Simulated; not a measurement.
# SnH2Me(OMe) (C₂H₈OSn): Born-Oppenheimer dynamics

What does SnH2Me(OMe) (C₂H₈OSn) do in its first 30 fs with a Nosé-Hoover thermostat, with the temperature set to 1500 K?

Computed with an electronic-structure code, Gaussian basis. Level: r2SCAN/def2-SVP with D3(BJ) dispersion.

### 1 The geometry

The structure was relaxed beforehand with PBE-D4/def2-SVP. Sn takes the def2 core potential; no spin-orbit term is included.

12 atoms, charge 0, spin multiplicity 1.

Atoms are counted from 1 here; the program's logs count them from 0.

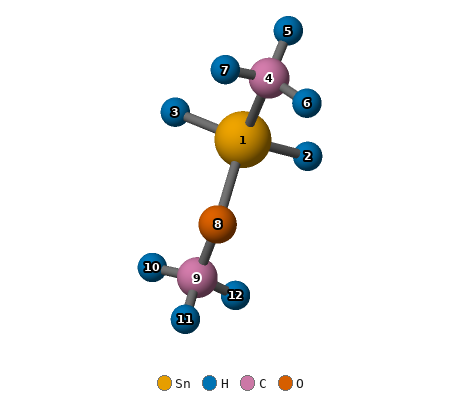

The geometry (tin amber, hydrogen blue, carbon pink, oxygen orange); atoms are numbered from 1 in the order of the file.

Coordinates:

```
Sn    0.53015    0.61050    0.34391
H     0.53975    0.57489    2.08279
H     2.15076    0.51149   -0.27948
C    -0.62862    2.22532   -0.48731
H    -0.23807    3.20066   -0.13925
H    -1.68096    2.11264   -0.16508
H    -0.57663    2.17954   -1.59134
O    -0.46965   -1.02769   -0.29345
C     0.00139   -2.30436    0.06180
H     1.03242   -2.52537   -0.31568
H    -0.67416   -3.06946   -0.38346
H     0.01360   -2.48814    1.16652
```

### 2 The run

Contents of in.yaml:

```yaml
crystal:
  periodic: [false, false, false]
  atoms:
    - {symbol: Sn, position_ang: [0.530154, 0.610495, 0.343909]}
    - {symbol: H, position_ang: [0.539752, 0.574892, 2.082795]}
    - {symbol: H, position_ang: [2.150758, 0.511489, -0.279481]}
    - {symbol: C, position_ang: [-0.628618, 2.225317, -0.487308]}
    - {symbol: H, position_ang: [-0.238074, 3.200659, -0.139253]}
    - {symbol: H, position_ang: [-1.680956, 2.112641, -0.165078]}
    - {symbol: H, position_ang: [-0.576628, 2.179538, -1.591338]}
    - {symbol: O, position_ang: [-0.469648, -1.027692, -0.293451]}
    - {symbol: C, position_ang: [0.001392, -2.304363, 0.061804]}
    - {symbol: H, position_ang: [1.032420, -2.525371, -0.315682]}
    - {symbol: H, position_ang: [-0.674156, -3.069455, -0.383458]}
    - {symbol: H, position_ang: [0.013602, -2.488140, 1.166524]}
basis:
  gaussian: {orbitals: def2-SVP}
hamiltonian: {xc: {name: r2SCAN}, dispersion: d3bj}
md: {timestep: 2 fs, n_steps: 15, ensemble: nvt_nose_hoover, temperature: 1500, initial_velocities: maxwell_boltzmann, seed: 926}
scf: {omitted_lower_state_checks: [starts]}
```

Launch:

```bash
> dft run in.yaml --threads 4 --pin off --events-out ev --progress --plain --max-ram 3916MiB
```

Standard output:

```text
Warning: the engine holds no damping parameters fitted to this dispersion correction and functional, so the run takes those fitted to r2scan beside the three-body term, which d3bj leaves out (hamiltonian.dispersion, under Limitations)
Functional definition: r2SCAN
  name "r2SCAN"
  cite "Furness, Kaplan, Ning, Perdew & Sun, J. Phys. Chem. Lett. 11, 8208 (2020) doi:10.1021/acs.jpclett.0c02405"
  cite "Furness, Kaplan, Ning, Perdew & Sun, J. Phys. Chem. Lett. 11, 9248 (2020) doi:10.1021/acs.jpclett.0c03077"
  parent r2scan
  parameter k0 = 0.174
  parameter k1 = 0.065
  parameter a1 = 4.9479
  exchange = r2scan_x(k0 = k0, k1 = k1, a1 = a1)
  correlation = r2scan_c
these checks for a lower state are left out or cut short: starts
1214 factors; their error is unknown
mean field evaluation 1: about -10067.9525 eV, gradient 6.8e1 eV
mean field evaluation 2: about -10023.6007 eV, gradient 1.5e2 eV
mean field evaluation 4: about -10078.4755 eV, gradient 1.1e1 eV
mean field evaluation 8: about -10078.7622 eV, gradient 2.3e-1 eV
mean field evaluation 16: about -10078.7291 eV, gradient 5.9e-5 eV
mean field -10078.72912324 eV, -370.3864636713 hartree, gradient 5.9e-5 eV, S^2 0.000000; 0 other end points of the search recorded, 0 dependent functions left out
the calculation of the forces begins
reference -10078.72913570 eV, -370.3864641292 hartree; 25, 25 occupied and 83, 83 virtual orbitals, 1214 factors
md step     0: t =     0.00 fs  T =  1500.0 K  F+E_penalty+E_count = -10078.78901888 eV  E_kin = 1.938900 eV  conserved = -10076.85011889 eV  (26 SCF iters)
these checks for a lower state are left out or cut short: starts, cluster_reference, orbital_swaps, neighbouring_geometries, increment
1214 factors; their error is unknown
mean field -10077.97827387 eV, -370.3588704656 hartree, gradient 6.6e-6 eV, S^2 0.000000; 0 other end points of the search recorded, 0 dependent functions left out
the calculation of the forces begins
reference -10077.97828631 eV, -370.3588709230 hartree; 25, 25 occupied and 83, 83 virtual orbitals, 1214 factors
md step     1: t =     2.00 fs  T =  1032.7 K  F+E_penalty+E_count = -10078.03804473 eV  E_kin = 1.334830 eV  conserved = -10076.70325594 eV  (30 SCF iters, 3 dispersion substeps)
these checks for a lower state are left out or cut short: starts, cluster_reference, orbital_swaps, neighbouring_geometries, increment
1214 factors; their error is unknown
mean field -10077.40185677 eV, -370.3376875279 hartree, gradient 1.9e-5 eV, S^2 0.000000; 0 other end points of the search recorded, 0 dependent functions left out
the calculation of the forces begins
reference -10077.40186921 eV, -370.3376879853 hartree; 25, 25 occupied and 83, 83 virtual orbitals, 1214 factors
md step     2: t =     4.00 fs  T =   597.8 K  F+E_penalty+E_count = -10077.46164549 eV  E_kin = 0.772756 eV  conserved = -10076.68919903 eV  (30 SCF iters, 3 dispersion substeps)
these checks for a lower state are left out or cut short: starts, cluster_reference, orbital_swaps, neighbouring_geometries, increment
1214 factors; their error is unknown
mean field evaluation 32: about -10077.3312 eV, gradient 5.6e0 eV
mean field -10077.41744731 eV, -370.3382604697 hartree, gradient 1.5e-5 eV, S^2 0.000000; 0 other end points of the search recorded, 0 dependent functions left out
the calculation of the forces begins
reference -10077.41745976 eV, -370.3382609274 hartree; 25, 25 occupied and 83, 83 virtual orbitals, 1214 factors
md step     3: t =     6.00 fs  T =   582.8 K  F+E_penalty+E_count = -10077.47707337 eV  E_kin = 0.753356 eV  conserved = -10076.72458352 eV  (30 SCF iters, 3 dispersion substeps)
these checks for a lower state are left out or cut short: starts, cluster_reference, orbital_swaps, neighbouring_geometries, increment
1214 factors; their error is unknown
mean field -10077.47118440 eV, -370.3402352713 hartree, gradient 2.6e-5 eV, S^2 0.000000; 0 other end points of the search recorded, 0 dependent functions left out
the calculation of the forces begins
reference -10077.47119689 eV, -370.3402357305 hartree; 25, 25 occupied and 83, 83 virtual orbitals, 1214 factors
md step     4: t =     8.00 fs  T =   625.5 K  F+E_penalty+E_count = -10077.53070834 eV  E_kin = 0.808537 eV  conserved = -10076.72399242 eV  (30 SCF iters, 3 dispersion substeps)
these checks for a lower state are left out or cut short: starts, cluster_reference, orbital_swaps, neighbouring_geometries, increment
1214 factors; their error is unknown
mean field -10077.95300616 eV, -370.3579418946 hartree, gradient 1.4e-5 eV, S^2 0.000000; 0 other end points of the search recorded, 0 dependent functions left out
the calculation of the forces begins
reference -10077.95301880 eV, -370.3579423592 hartree; 25, 25 occupied and 83, 83 virtual orbitals, 1214 factors
md step     5: t =    10.00 fs  T =   971.6 K  F+E_penalty+E_count = -10078.01246583 eV  E_kin = 1.255879 eV  conserved = -10076.76014983 eV  (30 SCF iters, 3 dispersion substeps)
these checks for a lower state are left out or cut short: starts, cluster_reference, orbital_swaps, neighbouring_geometries, increment
1214 factors; their error is unknown
mean field -10077.98063944 eV, -370.3589573988 hartree, gradient 1.5e-5 eV, S^2 0.000000; 0 other end points of the search recorded, 0 dependent functions left out
the calculation of the forces begins
reference -10077.98065213 eV, -370.3589578651 hartree; 25, 25 occupied and 83, 83 virtual orbitals, 1214 factors
md step     6: t =    12.00 fs  T =  1016.4 K  F+E_penalty+E_count = -10078.04000930 eV  E_kin = 1.313846 eV  conserved = -10076.73226190 eV  (29 SCF iters, 3 dispersion substeps)
these checks for a lower state are left out or cut short: starts, cluster_reference, orbital_swaps, neighbouring_geometries, increment
1214 factors; their error is unknown
mean field evaluation 64: about -10077.3055 eV, gradient 1.2e-3 eV
mean field -10077.30552666 eV, -370.3341474617 hartree, gradient 2.4e-5 eV, S^2 0.000000; 0 other end points of the search recorded, 0 dependent functions left out
the calculation of the forces begins
reference -10077.30553937 eV, -370.3341479290 hartree; 25, 25 occupied and 83, 83 virtual orbitals, 1214 factors
md step     7: t =    14.00 fs  T =   564.9 K  F+E_penalty+E_count = -10077.36492022 eV  E_kin = 0.730173 eV  conserved = -10076.64313659 eV  (30 SCF iters, 3 dispersion substeps)
these checks for a lower state are left out or cut short: starts, cluster_reference, orbital_swaps, neighbouring_geometries, increment
1214 factors; their error is unknown
mean field -10077.31623162 eV, -370.3345408618 hartree, gradient 1.8e-5 eV, S^2 0.000000; 0 other end points of the search recorded, 0 dependent functions left out
the calculation of the forces begins
reference -10077.31624436 eV, -370.3345413298 hartree; 25, 25 occupied and 83, 83 virtual orbitals, 1214 factors
md step     8: t =    16.00 fs  T =   549.5 K  F+E_penalty+E_count = -10077.37530519 eV  E_kin = 0.710321 eV  conserved = -10076.67534904 eV  (30 SCF iters, 3 dispersion substeps)
these checks for a lower state are left out or cut short: starts, cluster_reference, orbital_swaps, neighbouring_geometries, increment
1214 factors; their error is unknown
mean field -10077.61131411 eV, -370.3453849434 hartree, gradient 2.7e-5 eV, S^2 0.000000; 0 other end points of the search recorded, 0 dependent functions left out
the calculation of the forces begins
reference -10077.61132680 eV, -370.3453854096 hartree; 25, 25 occupied and 83, 83 virtual orbitals, 1214 factors
md step     9: t =    18.00 fs  T =   751.5 K  F+E_penalty+E_count = -10077.66984336 eV  E_kin = 0.971381 eV  conserved = -10076.71157156 eV  (29 SCF iters, 3 dispersion substeps)
these checks for a lower state are left out or cut short: starts, cluster_reference, orbital_swaps, neighbouring_geometries, increment
1214 factors; their error is unknown
mean field -10077.55332712 eV, -370.3432539608 hartree, gradient 1.1e-5 eV, S^2 0.000000; 0 other end points of the search recorded, 0 dependent functions left out
the calculation of the forces begins
reference -10077.55333980 eV, -370.3432544267 hartree; 25, 25 occupied and 83, 83 virtual orbitals, 1214 factors
md step    10: t =    20.00 fs  T =   701.7 K  F+E_penalty+E_count = -10077.61177476 eV  E_kin = 0.907000 eV  conserved = -10076.72133134 eV  (30 SCF iters, 3 dispersion substeps)
these checks for a lower state are left out or cut short: starts, cluster_reference, orbital_swaps, neighbouring_geometries, increment
1214 factors; their error is unknown
mean field -10077.74349496 eV, -370.3502425000 hartree, gradient 1.1e-5 eV, S^2 0.000000; 0 other end points of the search recorded, 0 dependent functions left out
the calculation of the forces begins
reference -10077.74350764 eV, -370.3502429659 hartree; 25, 25 occupied and 83, 83 virtual orbitals, 1214 factors
md step    11: t =    22.00 fs  T =   821.6 K  F+E_penalty+E_count = -10077.80203942 eV  E_kin = 1.062042 eV  conserved = -10076.76060169 eV  (30 SCF iters, 3 dispersion substeps)
these checks for a lower state are left out or cut short: starts, cluster_reference, orbital_swaps, neighbouring_geometries, increment
1214 factors; their error is unknown
mean field evaluation 96: about -10077.8367 eV, gradient 1.5e-1 eV
mean field -10077.80801053 eV, -370.3526134035 hartree, gradient 2.1e-5 eV, S^2 0.000000; 0 other end points of the search recorded, 0 dependent functions left out
the calculation of the forces begins
reference -10077.80802327 eV, -370.3526138717 hartree; 25, 25 occupied and 83, 83 virtual orbitals, 1214 factors
md step    12: t =    24.00 fs  T =   911.3 K  F+E_penalty+E_count = -10077.86662335 eV  E_kin = 1.177966 eV  conserved = -10076.71428809 eV  (29 SCF iters, 3 dispersion substeps)
these checks for a lower state are left out or cut short: starts, cluster_reference, orbital_swaps, neighbouring_geometries, increment
1214 factors; their error is unknown
mean field -10077.54980901 eV, -370.3431246727 hartree, gradient 2.6e-5 eV, S^2 0.000000; 0 other end points of the search recorded, 0 dependent functions left out
the calculation of the forces begins
reference -10077.54982181 eV, -370.3431251428 hartree; 25, 25 occupied and 83, 83 virtual orbitals, 1214 factors
md step    13: t =    26.00 fs  T =   748.1 K  F+E_penalty+E_count = -10077.60875938 eV  E_kin = 0.966984 eV  conserved = -10076.67258245 eV  (29 SCF iters, 3 dispersion substeps)
these checks for a lower state are left out or cut short: starts, cluster_reference, orbital_swaps, neighbouring_geometries, increment
1214 factors; their error is unknown
mean field -10077.65065834 eV, -370.3468308169 hartree, gradient 2.2e-5 eV, S^2 0.000000; 0 other end points of the search recorded, 0 dependent functions left out
the calculation of the forces begins
reference -10077.65067113 eV, -370.3468312870 hartree; 25, 25 occupied and 83, 83 virtual orbitals, 1214 factors
md step    14: t =    28.00 fs  T =   817.5 K  F+E_penalty+E_count = -10077.70981173 eV  E_kin = 1.056706 eV  conserved = -10076.68922152 eV  (30 SCF iters, 3 dispersion substeps)
these checks for a lower state are left out or cut short: starts, cluster_reference, orbital_swaps, neighbouring_geometries, increment
1214 factors; their error is unknown
mean field -10077.89257805 eV, -370.3557212023 hartree, gradient 2.7e-5 eV, S^2 0.000000; 0 other end points of the search recorded, 0 dependent functions left out
the calculation of the forces begins
reference -10077.89259084 eV, -370.3557216725 hartree; 25, 25 occupied and 83, 83 virtual orbitals, 1214 factors
these checks for a lower state are left out or cut short: starts
1214 factors; their error is unknown
mean field -10077.89257805 eV, -370.3557212023 hartree, gradient 2.8e-5 eV, S^2 0.000000; 0 other end points of the search recorded, 0 dependent functions left out
the calculation of the forces begins
reference -10077.89259084 eV, -370.3557216725 hartree; 25, 25 occupied and 83, 83 virtual orbitals, 1214 factors
md step    15: t =    30.00 fs  T =   937.6 K  F+E_penalty+E_count = -10077.95204678 eV  E_kin = 1.211877 eV  conserved = -10076.78267719 eV  (13 SCF iters, 3 dispersion substeps)
Total energy: -10077.95205957 eV, -370.3579071081 hartree
Atom 0 at     0.549936     0.636020     0.346152 Å, force    -0.945366    -0.084145    -0.634931 eV/Å
Atom 1 at     0.594417     0.617248     1.966244 Å, force    -0.028789    -0.157766     1.749942 eV/Å
Atom 2 at     2.100097     0.856923    -0.195330 Å, force     0.911017    -0.054507    -0.550214 eV/Å
Atom 3 at    -0.739655     2.184780    -0.438923 Å, force     0.654876    -1.296438    -1.454089 eV/Å
Atom 4 at    -0.390550     3.220873    -0.508880 Å, force    -0.059638     0.068460     0.654409 eV/Å
Atom 5 at    -1.768974     1.998096    -0.147734 Å, force    -0.369962     0.406186     0.366910 eV/Å
Atom 6 at    -0.678252     1.830647    -1.491035 Å, force    -0.318243     0.209179    -0.022364 eV/Å
Atom 7 at    -0.288470    -1.078787    -0.295714 Å, force    -0.147730     1.750581    -0.648681 eV/Å
Atom 8 at    -0.198053    -2.435180     0.046025 Å, force    -3.807901     1.862671    -0.748941 eV/Å
Atom 9 at     0.767528    -2.723402    -0.174324 Å, force     2.715076    -1.653580     0.523505 eV/Å
Atom 10 at    -0.858153    -2.941702    -0.727734 Å, force     0.430068    -0.030901     0.816434 eV/Å
Atom 11 at    -0.705138    -2.515700     1.037087 Å, force     0.966591    -1.019741    -0.051980 eV/Å
Dipole moment:     0.093525     0.109895     0.057421 e Å
Checks for a lower state left out: starts
```

It took 34 s on 4 threads of Arm Neoverse V2, shared host.

### 3 The trajectory

Step by step, with energies from the first frame:

| time (fs) | T (K) | potential (meV) | conserved (meV) | Sn1–H3 (Å) |
| --- | --- | --- | --- | --- |
| 0.0 | 1500 | 0.0 | 0.00 | 1.739 |
| 2.0 | 1033 | 751.0 | 146.86 | 1.847 |
| 4.0 | 598 | 1327.4 | 160.92 | 1.912 |
| 6.0 | 583 | 1311.9 | 125.54 | 1.918 |
| 8.0 | 626 | 1258.3 | 126.13 | 1.863 |
| 10.0 | 972 | 776.6 | 89.97 | 1.760 |
| 12.0 | 1016 | 749.0 | 117.86 | 1.643 |
| 14.0 | 565 | 1424.1 | 206.98 | 1.574 |
| 16.0 | 550 | 1413.7 | 174.77 | 1.607 |
| 18.0 | 751 | 1119.2 | 138.55 | 1.712 |
| 20.0 | 702 | 1177.2 | 128.79 | 1.825 |
| 22.0 | 822 | 987.0 | 89.52 | 1.898 |
| 24.0 | 911 | 922.4 | 135.83 | 1.912 |
| 26.0 | 748 | 1180.3 | 177.54 | 1.865 |
| 28.0 | 818 | 1079.2 | 160.90 | 1.769 |
| 30.0 | 938 | 837.0 | 67.44 | 1.657 |

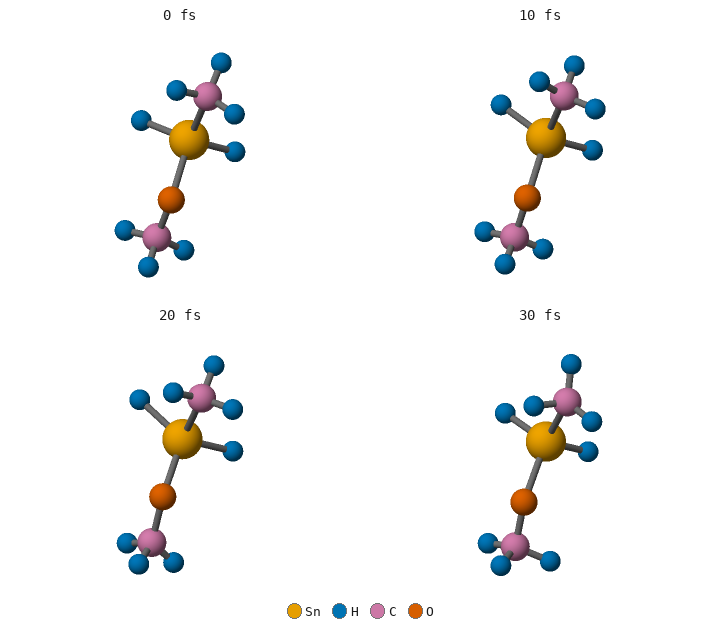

Four frames; sticks are those of the first frame.

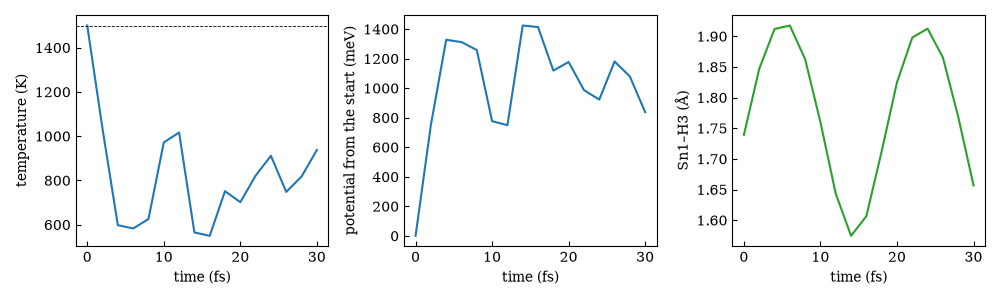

Temperature (the set value dashed), potential energy and the bond that swings most.

Positions (Å) and forces (eV/Å) at 30.0 fs:

```xyz
12

Sn    0.550    0.636    0.346   -0.945   -0.084   -0.635
H     0.594    0.617    1.966   -0.029   -0.158    1.750
H     2.100    0.857   -0.195    0.911   -0.055   -0.550
C    -0.740    2.185   -0.439    0.655   -1.296   -1.454
H    -0.391    3.221   -0.509   -0.060    0.068    0.654
H    -1.769    1.998   -0.148   -0.370    0.406    0.367
H    -0.678    1.831   -1.491   -0.318    0.209   -0.022
O    -0.288   -1.079   -0.296   -0.148    1.751   -0.649
C    -0.198   -2.435    0.046   -3.808    1.863   -0.749
H     0.768   -2.723   -0.174    2.715   -1.654    0.524
H    -0.858   -2.942   -0.728    0.430   -0.031    0.816
H    -0.705   -2.516    1.037    0.967   -1.020   -0.052
```

### 4 What came out

| quantity | value |
| --- | --- |
| length | 15 steps of 2.0 fs |
| temperature, first and last frame | 1500, 938 K |
| temperature, second half | mean 780 K, from 550 to 938 K |
| swing of the potential | 1424 meV |
| largest change of the conserved energy | 206.98 meV |
| range of Sn1–H3 | 1.574 to 1.918 Å |

What this shows: From 1500 K at the start the temperature swings between 550 and 1500 K: with 12 atoms it has no steady value yet; starting near a minimum, about half of the kinetic energy flows into the potential. The conserved energy moves by 206.98 meV, 14.5 % of the potential's swing: the step is long for the fastest motion. Sn1–H3 swings most, by 0.34 Å; no bond breaks. A run of 30 fs gives no averages.
